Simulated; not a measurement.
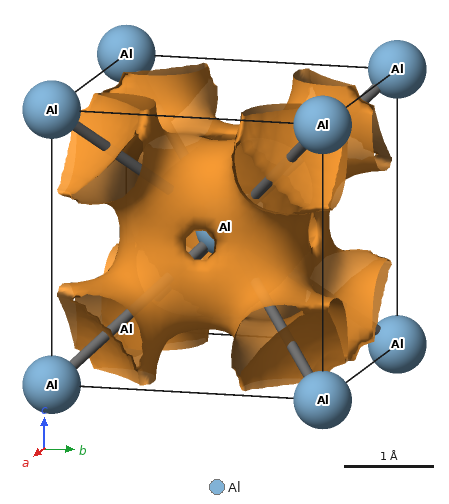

Figure 1: Al. Isosurface of the ELF at 0.55 (orange), seen slightly off an axis. Only the valence region is drawn (cores and ρ < 0.01 e/Å³ removed). Sticks mark near contacts.

Space group Im-3m; a structure from a database of computed crystals, not necessarily the ambient phase.

Level of theory: Kohn-Sham DFT of a periodic cell, PBE with D3(BJ), built-in PAW.

In a PAW calculation such maps are meaningful between the atoms, not at the nuclei.

The calculation's input:

```
crystal:
  lattice:
    - [-1.59121869, 1.59121869, 1.59121869]
    - [1.59121869, -1.59121869, 1.59121869]
    - [1.59121869, 1.59121869, -1.59121869]
  atoms:
    - { symbol: Al, position: [0.0, 0.0, 0.0] }
hamiltonian:
  xc: pbe
  pseudopotentials: { kind: paw }
  dispersion: d3bj
kpoints:
  mp_grid: { grid: [12, 12, 12] }
scf:
  occupations: { method: fermi_dirac, width: 0.05 }
output:
  forces: true
  stress: true
  eigenvalues: true
  write_density: true
  write_potential: true
  elf: true
  volumetric_format: npy
relax:
  f_tol: 0.01
  max_steps: 40
  cell: { stress_tol: 0.05 }
```

Run with:

```sh
dft run input.yaml --threads 2 --pin off --max-ram 5632MiB --backend cpu --events-out ev --progress --plain --runs-dir out
```

Below, planes, directions and counts refer to the conventional cell (a = 3.19 Å, b = 3.19 Å, c = 3.19 Å, α = 90.00°, β = 90.00°, γ = 90.00°).

Q: Identify the bonds, lone pairs and shells in this picture.

A: The ELF exceeds this value in one network that runs through the whole crystal, counted in one cell of 2 atoms. Regions shared between cells count once. There are no localised bonds or lone pairs at this value. Along the contacts the grid gives the following. Al–Al (2.76 Å): the ELF peaks at about 0.65 between the atoms.

Q: Metal or insulator at this level of theory?

A: It is metallic or semimetallic at this level of theory: no gap opens.

Run time: the PBE+D3(BJ) cell relaxation behind this took 1.1 s on 2 threads of Arm Neoverse V2, with a peak memory of 0.25 GiB. The host was shared, so the time is rough. The program was a development build.
